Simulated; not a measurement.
**Run report: HfCo, phonon calculation**

HfCo (Pm-3m, 2 atoms in the cell), computed with DFT LDA, scalar-relativistic, plane waves, PAW, no spin polarisation.

The structure derives from an entry of the Crystallography Open Database. It belongs to a series of runs on one base structure; here: phonons at volume × 0.98. Figures and captions count atoms from 1; the log counts them from 0 in places.

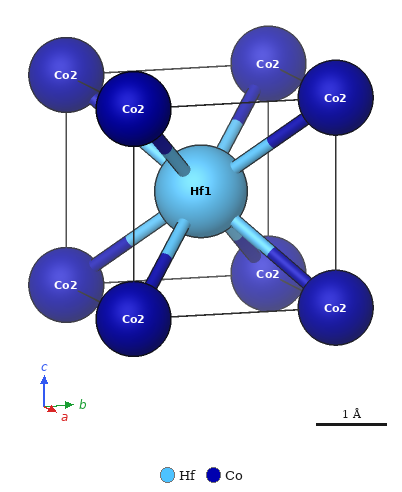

Fig. 1: The structure (ball-and-stick view of the cell of the calculation, seen slightly off an axis; atoms are numbered from 1 in the order of the input). An atom can appear more than once, as a periodic image.

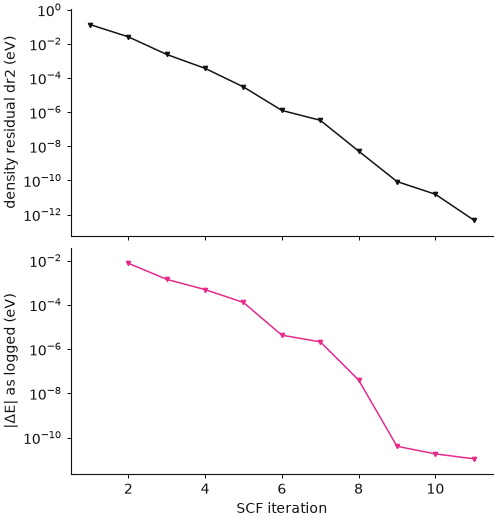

Fig. 2: Convergence of the self-consistent field: density residual dr2 and size of the energy change against the SCF iteration. The residual falls at every step.

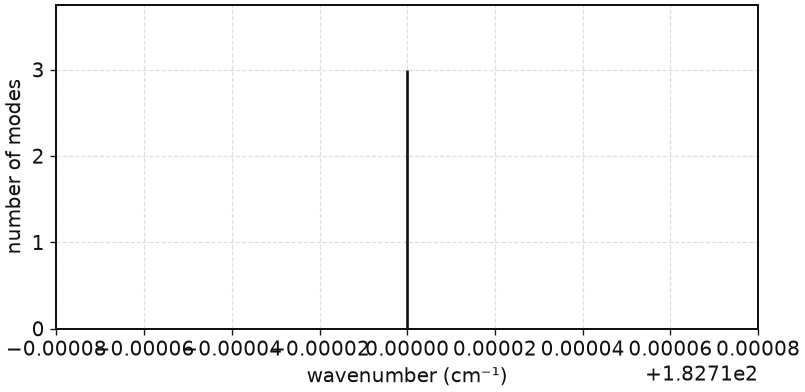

Fig. 3: Optical phonons at the zone centre (no LO–TO term); neighbouring modes closer than 3 cm⁻¹ are counted in one stick. 3 modes from 183 to 183 cm⁻¹, none imaginary.

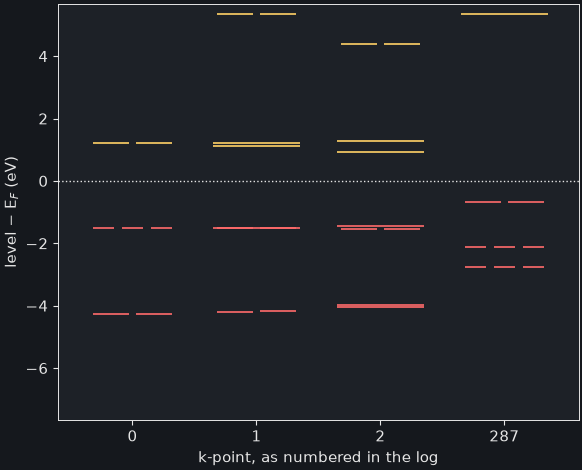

Fig. 4: Kohn–Sham levels near the Fermi level (dotted) at the few k-points that the log prints; levels within 0.02 eV of each other stand side by side. The system is metallic on the full mesh.

These pictures come from the run below.

The input
```yaml
crystal:
  lattice:
    - [3.0572235496, 0.0, 0.0]
    - [0.0, 3.0572235496, 0.0]
    - [0.0, 0.0, 3.0572235496]
  atoms:
    - { symbol: Hf, position: [0.5, 0.5, 0.5] }
    - { symbol: Co, position: [0.0, 0.0, 0.0] }
basis:
  ecutwfc: 420
kpoints:
  mp_grid: { grid: [14, 14, 14] }
hamiltonian:
  xc: lda
scf:
  occupations: { method: fermi_dirac, width: 0.15 }
output:
  eigenvalues: true
phonons:
  method: dfpt
  eigenvectors: true
```

Launch command:
```bash
dft run input.yaml --threads 1 --pin off --max-ram 3072MiB --backend cpu --events-out ev --progress --plain --runs-dir out
```

The program's output
```
Engine: dft, aarch64-unknown-linux-gnu
Pseudopotentials: kind: paw
Pseudopotential: Hf, paw, valence charge 26, recommended cutoff 420 eV (normal), Hf.paw
Pseudopotential: Co, paw, valence charge 17, recommended cutoff 420 eV (normal), Co.paw
Functional definition: SPW92
  exchange = slater_x
  correlation = pw_c
Crystal: 2 atoms, lattice volume = 28.575 Å³
Basis set: ecut = 420 eV, 587 PW (Γ), exchange–correlation on 48×48×48 points (8 copies of the dense FFT grid, shifted against one another)
Bands: 26, of which v1, the nominal top of the filled ones, is band 22 counted from 1 (21 counted from 0)
Symmetry: 48 space group operations
k-points: 288 of 2744 (irreducible under 8 space group operations, time reversal used)
Non-local potential: Hf, projectors of the file, l = 0: 3, l = 1: 2, l = 2: 2, l = 3: 3
Non-local potential: Co, projectors of the file, l = 0: 3, l = 1: 2, l = 2: 3, l = 3: 1
PAW form: soft (Blöchl's): semilocal exchange-correlation on the pseudo side does not see the compensation charge
PAW frozen core: Hf, regenerated for the run's functional, and the local potential with it (the file was generated under x = pbe(κ = 0.804, μ = 0.2195149727645171), c = pbe(β = 0.06672455060314922))
PAW frozen core: Co, regenerated for the run's functional, and the local potential with it (the file was generated under x = pbe(κ = 0.804, μ = 0.2195149727645171), c = pbe(β = 0.06672455060314922))
PAW one-centre angular grid: Hf, 590 points (default); XC on 64 Gauss nodes
PAW one-centre angular grid: Co, 590 points (default); XC on 64 Gauss nodes
Initial density: superposition of atomic densities (neutral atoms: chi_scale 0, normalization atom), corrected by the library's trained network
Initial wavefunctions: pseudopotential atomic-orbital guess
Functional: x = slater, c = lda
SCF iter   1: F=—  HF=-20540.541449 eV  |F-HF|=—  |Δ(HF+E_count)|=         —  Δρ=2.59e-2  dr2=1.36e-1  ethr=1.77e-3  ⟨swp⟩=4.3  Hψ=25537  notcnv=0
preconditioner: auto → Kerker (q_TF=auto, 2.921 Å⁻¹)  [metal: Δε(μ)=0.008 eV  Ē_g=14.188 eV  σ=0.150 eV  W_gap=0.01  n_scr=18 (ndim 8)  ℏωp=39.9 eV  f_vac=0.000  D(μ)=2.09/eV (n_scr^D=26)]
SCF iter   2: F=—  HF=-20540.533921 eV  |F-HF|=—  |Δ(HF+E_count)|=   7.53e-3  Δρ=1.07e-2  dr2=2.59e-2  ethr=3.15e-4  ⟨swp⟩=1.0  Hψ=9793  notcnv=0
SCF iter   3: F=—  HF=-20540.532513 eV  |F-HF|=—  |Δ(HF+E_count)|=   1.41e-3  Δρ=2.51e-3  dr2=2.40e-3  ethr=6.03e-5  ⟨swp⟩=1.0  Hψ=7512  notcnv=0
SCF iter   4: F=—  HF=-20540.532027 eV  |F-HF|=—  |Δ(HF+E_count)|=   4.86e-4  Δρ=1.12e-3  dr2=3.68e-4  ethr=5.59e-6  ⟨swp⟩=2.2  Hψ=11831  notcnv=0
SCF iter   5: F=—  HF=-20540.531901 eV  |F-HF|=—  |Δ(HF+E_count)|=   1.27e-4  Δρ=3.76e-4  dr2=3.00e-5  ethr=8.55e-7  ⟨swp⟩=2.1  Hψ=10587  notcnv=0
SCF iter   6: F=—  HF=-20540.531896 eV  |F-HF|=—  |Δ(HF+E_count)|=   4.21e-6  Δρ=7.40e-5  dr2=1.26e-6  ethr=6.97e-8  ⟨swp⟩=2.0  Hψ=13383  notcnv=0
SCF iter   7: F=—  HF=-20540.531894 eV  |F-HF|=—  |Δ(HF+E_count)|=   2.12e-6  Δρ=4.42e-5  dr2=3.34e-7  ethr=2.93e-9  ⟨swp⟩=3.0  Hψ=15499  notcnv=0
SCF iter   8: F=—  HF=-20540.531894 eV  |F-HF|=—  |Δ(HF+E_count)|=   3.96e-8  Δρ=5.61e-6  dr2=5.21e-9  ethr=7.76e-10  ⟨swp⟩=2.2  Hψ=13035  notcnv=0
SCF iter   9: F=—  HF=-20540.531894 eV  |F-HF|=—  |Δ(HF+E_count)|=  4.00e-11  Δρ=7.86e-7  dr2=8.55e-11  ethr=1.21e-11  ⟨swp⟩=2.0  Hψ=11923  notcnv=0
SCF iter  10: F=—  HF=-20540.531894 eV  |F-HF|=—  |Δ(HF+E_count)|=  1.82e-11  Δρ=2.81e-7  dr2=1.54e-11  ethr=1.00e-12  ⟨swp⟩=6.2  Hψ=39133  notcnv=0
SCF iter  11: F=-20540.531894 eV  HF=-20540.531894 eV  |F-HF|=0.00e0  |Δ(HF+E_count)|=  1.09e-11  Δρ=5.26e-8  dr2=4.71e-13  ethr=1.00e-12  ⟨swp⟩=5.9  Hψ=33719  notcnv=0
SCF 1 converged in 11 iterations: F = -20540.531894 eV  dr2 = 4.71e-13
  greatest PAW one-centre occupation: 1.001 electrons in one spin orbital (limit 2), on the Co atom at site 1 (counted from 0), in its partial waves of l = 1
DFPT response loops at Γ: preconditioner auto → Kerker (q_TF=auto, 2.921 Å⁻¹) (partly filled bands, converged f_vac=0.000); β = 1.00, the filter's whole step (`scf.mixing.beta` (0.50) is not read by the response loops under this deck's `scf.mixing.preconditioner`; to damp them name `kerker` or `kerker_dos`, under which they read `scf.mixing.beta`, and type it under 1.00, their step now; both keys bind the ground state too); Broyden in place of MSR1
SCF converged after 11 iterations
Free energy (F): -20540.531894 eV
Harris-Foulkes:  -20540.531894 eV  (|F-HF|=0.00e0)
Internal energy: -20540.387219 eV  (E = F + TS)
E sigma→0 (E₀):  -20540.459557 eV
Entropy (-TS):   -0.144675 eV (-72.338 meV/atom)
Fermi energy:    22.667591 eV
--- Per-component energies (eV) ---
  E_band       = -61.346831
  E_kinetic    = 889.724172
  E_local      = -7265.986080  (includes V_loc(G=0)·N_el)
  E_nonlocal   = -771.370622
  E_hartree    = 3323.159152
  E_xc         = -458.655040
  E_vxc        = -475.646880  (∫ρ·V_xc dr)
  E_paw        = -8142.607544  (= ΣΔE_a)
  E_vpaw       = 915.614248  (= ΣTr[D̂ρ^β])
  E_aug_tail   = 0.000002  (compensation charges beyond the density's cutoff)
  E_ewald      = -8117.526751
  E_core_change = 2.875493  (= ΣΔE_core)
  E_smearing   = -0.144675  (= −TS)
  E_closure    = -0.000000  (closes the sum)
  Σ components = -20540.531894   (vs F -20540.531894, Δ=0.00e0)
--- Band table (eV; the first three rows and the last of 288) ---
  k-point 0: bands = ["-71.4138", "-38.9846", "-35.1234", "-35.1234", "-35.1234", "-7.4526", "-7.4526", "-7.4526", "11.0549", "11.0549", "11.0549", "11.0735", "11.0735", "11.0735", "11.0924", "14.1258", "18.4126", "18.4126", "21.1503", "21.1503", "21.1503", "23.8688", "23.8688", "28.5037", "28.5037", "28.5037"]
  k-point 1: bands = ["-71.4137", "-38.9831", "-35.1240", "-35.1233", "-35.1233", "-7.4873", "-7.4501", "-7.4501", "11.0533", "11.0560", "11.0560", "11.0699", "11.0743", "11.0743", "11.0914", "14.2478", "18.4679", "18.4874", "21.1458", "21.1458", "21.1691", "23.8011", "23.8986", "28.0058", "28.0058", "28.4770"]
  k-point 2: bands = ["-71.4135", "-38.9791", "-35.1256", "-35.1231", "-35.1231", "-7.5837", "-7.4432", "-7.4432", "11.0487", "11.0582", "11.0582", "11.0603", "11.0771", "11.0771", "11.0888", "14.6018", "18.6310", "18.6925", "21.1352", "21.1352", "21.2225", "23.6015", "23.9593", "27.0712", "27.0712", "28.4015"]
  k-point 287: bands = ["-71.4103", "-38.8834", "-35.1387", "-35.1387", "-35.1387", "-7.9464", "-7.9464", "-7.9464", "11.0427", "11.0494", "11.0494", "11.0494", "11.0973", "11.0973", "11.0973", "19.9008", "19.9008", "19.9008", "20.5513", "20.5513", "20.5513", "22.0026", "22.0026", "28.0156", "30.1961", "30.1961"]
--- Phonons (Γ-DFPT): 2 representative perturbations + reference, on 288 of 2744 k-points (Σ response iterations 7) ---
  k mesh reduced under 8 symmetry operations, with k and −k counted as one. Each operation leaves every solved perturbation unchanged. A smaller set is not used because it would not reduce the number of displacements times k-points to solve
  ASR residual: 8.286e-4 → 0.000e0 eV/Å²; symmetrization residual: 1.169e-6 eV/Å²
  ASR residual per site (eV/Å²): 6.39e-4 8.29e-4
  Γ frequencies (cm⁻¹): 0.00 0.00 0.00 182.71 182.71 182.71
  non-analytic LO–TO correction: not included (Born effective charges unavailable; polar crystals: no LO–TO splitting at Γ)
```

Results in brief

- outcome: converged
- space group (tolerance 0.01 Å): Pm-3m (221)
- electrons treated: 43
- free energy: −20540.5319 eV
- Fermi energy: 22.668 eV
- gap on the k-point mesh: none (metallic)
- hardware: 1 thread of Arm Neoverse V2, 24 GiB of memory available, shared host
- wall time: 63 s
- peak memory: 0.95 GiB

Remarks

Results for this metal are sensitive to the k-point mesh. The run has no spin polarisation, so a magnetic state may lie lower. Spin–orbit coupling is left out, which matters for Hf.
